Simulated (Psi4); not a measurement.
# OF2 (oxygen difluoride): M06-L/cc-pVTZ

Aim: the vertical ionisation energy of OF2 (oxygen difluoride) at M06-L/cc-pVTZ, from 2 runs. 

Program for the calculation: Psi4 1.11.

2 further runs of the same task are left out: 2 set aside as unsound or not needed.

**Measured values to compare with.**

NIST CCCBDB quotes, for the gas: dipole moment 0.3 D.

The runs below are set against these values where they give the same quantity.

### Step 1. Starting point

OF2 has 3 atoms, charge 0, and is taken as a singlet. As SMILES, `FOF`. The coordinates come from a PBE0-D4/def2-TZVP relaxation.

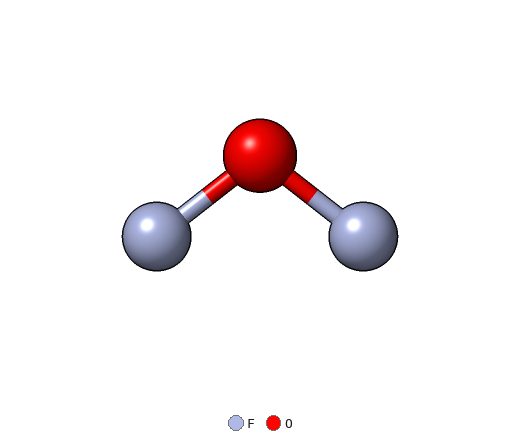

The structure, seen from a chosen angle (fluorine light blue, oxygen red).

### Step 2. A single-point energy at M06-L/cc-pVTZ

job.dat reads:

```
memory 2.2 GB

molecule mol {
  0 1
  F      1.80145702    -0.64243129     0.92269657
  O      0.00098266     1.06563546     0.11723861
  F     -1.80243967    -0.42322306    -1.03993518
  units bohr
  symmetry c1
  no_reorient
  no_com
}

set {
  basis                cc-pVTZ
  puream               true
  e_convergence        1e-09
  d_convergence        1e-08
  scf_type             pk
  dft_radial_points    99
  dft_spherical_points 590
}

energy('m06-l')
```

The run is started by

```console
$ psi4 job.dat job.out -n 1
```

job.out:

```text
[...]
  Running in c1 symmetry.
[...]
  Nuclear repulsion =   74.899326465637358
[...]
  Multiplicity = 1
[...]
  Nalpha       = 13
  Nbeta        = 13
[...]
    Number of basis functions: 90
[...]
   @RKS iter   1:  -274.69251804303804   -3.15013e-01   3.37401e-03 DIIS/ADIIS
[...]
   @RKS iter  10:  -274.71475643282849   -9.24274e-11   5.27815e-09 DIIS
[...]
    Orbital Energies [Eh]
    ---------------------
    Doubly Occupied:
       1A    -24.584516     2A    -24.584513     3A    -19.184779
       4A     -1.321396     5A     -1.210413     6A     -0.910692
       7A     -0.592063     8A     -0.536533     9A     -0.501887
      10A     -0.411737    11A     -0.406907    12A     -0.398219
      13A     -0.281532
[...]
  @RKS Final Energy:  -274.71475643282849
   => Energetics <=
    Nuclear Repulsion Energy =             74.8993264656373583
    One-Electron Energy =                -530.4840043536300982
    Two-Electron Energy =                 210.1502700929099205
    DFT Exchange-Correlation Energy =     -29.2803486377456963
    Empirical Dispersion Energy =           0.0000000000000000
    VV10 Nonlocal Energy =                  0.0000000000000000
    Total Energy =                       -274.7147564328284943
[...]
 Multipole Moments:
 ------------------------------------------------------------------------------------
     Multipole            Electronic (a.u.)      Nuclear  (a.u.)        Total (a.u.)
 ------------------------------------------------------------------------------------
 L = 1.  Multiply by 2.5417464519 to convert [e a0] to [Debye]
 Dipole X            :          0.0010861           -0.0009826            0.0001036
 Dipole Y            :          1.1639703           -1.0658055            0.0981649
 Dipole Z            :          0.1280456           -0.1172386            0.0108070
 Magnitude           :                                                    0.0987580
[...]
```

Wall time 28 s (1 thread of Intel Xeon at 2.50GHz (Skylake/Cascade Lake), shared host); peak memory 1.3 GiB.

### Step 3. The doublet cation: energy and gradient at UM06-L/cc-pVTZ

job.json reads:

```json
{
  "schema_name": "qcschema_input",
  "schema_version": 1,
  "molecule": {
    "schema_name": "qcschema_molecule",
    "schema_version": 2,
    "symbols": ["F", "O", "F"],
    "geometry": [1.80145702, -0.64243129, 0.92269657, 0.00098266, 1.06563546, 0.11723861, -1.80243967, -0.42322306, -1.03993518],
    "molecular_charge": 1,
    "molecular_multiplicity": 2,
    "fix_symmetry": "c1",
    "fix_com": true,
    "fix_orientation": true
  },
  "driver": "gradient",
  "model": {
    "method": "m06-l",
    "basis": "cc-pVTZ"
  },
  "keywords": {
    "reference": "uks",
    "puream": true,
    "e_convergence": 1e-09,
    "d_convergence": 1e-08,
    "scf_type": "pk",
    "dft_radial_points": 99,
    "dft_spherical_points": 590,
    "maxiter": 100,
    "scf_properties": ["LOWDIN_CHARGES", "DIPOLE", "QUADRUPOLE"]
  }
}
```

The run is started by

```console
$ psi4 --qcschema job.json -n 1 --memory 2200MB
```

stdout, shortened:

```text
[...]
  Running in c1 symmetry.
[...]
  Nuclear repulsion =   74.899326465637358
[...]
  Multiplicity = 2
[...]
  Nalpha       = 13
  Nbeta        = 12
[...]
    Number of basis functions: 90
[...]
   @UKS iter   1:  -274.15841466644054    2.19090e-01   5.63058e-03 ADIIS/DIIS
[...]
   @UKS iter  13:  -274.24957414302344   -2.10321e-12   5.35029e-09 DIIS
[...]
   @S^2 Observed:                7.546693476E-01
[...]
  @UKS Final Energy:  -274.24957414302344
   => Energetics <=
    Nuclear Repulsion Energy =             74.8993264656373583
    One-Electron Energy =                -520.0712969409314610
    Two-Electron Energy =                 199.6993363516793352
    DFT Exchange-Correlation Energy =     -28.7769400194086877
    Empirical Dispersion Energy =           0.0000000000000000
    VV10 Nonlocal Energy =                  0.0000000000000000
    Total Energy =                       -274.2495741430234375
[...]
 Multipole Moments:
 ------------------------------------------------------------------------------------
     Multipole            Electronic (a.u.)      Nuclear  (a.u.)        Total (a.u.)
 ------------------------------------------------------------------------------------
 L = 1.  Multiply by 2.5417464519 to convert [e a0] to [Debye]
 Dipole X            :          0.0011966           -0.0009826            0.0002140
 Dipole Y            :          1.2852286           -1.0658055            0.2194232
 Dipole Z            :          0.1413860           -0.1172386            0.0241474
 Magnitude           :                                                    0.2207480
 L = 2.  Multiply by 1.3450342976 to convert [e a0^2] to [Debye ang]
 Quadrupole XX       :        -65.6873927           58.4463332           -7.2410596
 Quadrupole XY       :          3.4146630           -3.5419277           -0.1272647
[...]
  -Total Gradient:
     Atom            X                  Y                   Z
    ------   -----------------  -----------------  -----------------
       1        0.024388305394    -0.032629153023     0.009870805661
       2        0.000059071548     0.062283038311     0.006853090559
       3       -0.024447378743    -0.029660158157    -0.016724584144
[...]
```

The result, in JSON:

```text
{
 "driver": "gradient",
 "model": {
  "method": "m06-l",
  "basis": "cc-pVTZ"
 },
 "success": true,
 "return_result": [0.024388305394072496, -0.03262915302261257, 0.009870805661153156, 5.907154847987914e-05, 0.062283038311473804, 0.006853090558846073, -0.024447378742523118, -0.02966015815680334, -0.016724584144446636],
 "properties": {
  "calcinfo_nbasis": 90,
  "calcinfo_nmo": 90,
  "calcinfo_nalpha": 13,
  "calcinfo_nbeta": 12,
  "calcinfo_natom": 3,
  "nuclear_repulsion_energy": 74.89932646563736,
  "return_energy": -274.24957414302344,
  "return_gradient": [0.024388305394072496, -0.03262915302261257, 0.009870805661153156, 5.907154847987914e-05, 0.062283038311473804, 0.006853090558846073, -0.024447378742523118, -0.02966015815680334, -0.016724584144446636],
  "scf_one_electron_energy": -520.0712969409315,
  "scf_two_electron_energy": 199.69933635167934,
  "scf_xc_energy": -28.776940019408688,
  "scf_dipole_moment": [0.00021403049482168757, 0.2194231642087976, 0.024147392127032208],
  "scf_total_energy": -274.24957414302344,
  "scf_total_gradient": [0.024388305394072496, -0.03262915302261257, 0.009870805661153156, 5.907154847987914e-05, 0.062283038311473804, 0.006853090558846073, -0.024447378742523118, -0.02966015815680334, -0.016724584144446636],
  "scf_iterations": 13
 }
}
```

Run time: 65 s. Hardware: 1 thread of Intel Xeon at 2.50GHz (Skylake/Cascade Lake), shared host; peak memory 1.3 GiB.

### Step 4. Results

At M06-L/cc-pVTZ:

| quantity | value |
| --- | --- |
| singlet OF2: total energy | -274.71476 Eh |
| singlet OF2: dipole moment | 0.25 D |
| singlet OF2: HOMO energy | -7.66 eV |
| singlet OF2: LUMO energy | -2.99 eV |
| singlet OF2: HOMO–LUMO gap | 4.68 eV |
| doublet cation: total energy | -274.24957 Eh |
| doublet cation: HOMO energy (highest over α and β) | -19.73 eV |
| doublet cation: LUMO energy (lowest over α and β) | -17.57 eV |
| doublet cation: ⟨S²⟩ | 0.755 |
| doublet cation: largest force on an atom | 3.222 eV/Å |
| vertical ionisation energy (to the doublet cation) | 12.658 eV |

The vertical ionisation energy comes to 12.66 eV (1221 kJ/mol). The negative HOMO energy of the first species, 7.66 eV, lies 5.00 eV below that difference. At M06-L/cc-pVTZ: Experiment gives 0.30 D for the dipole moment (NIST CCCBDB), so the computed value is 0.05 D (16 %) too low.
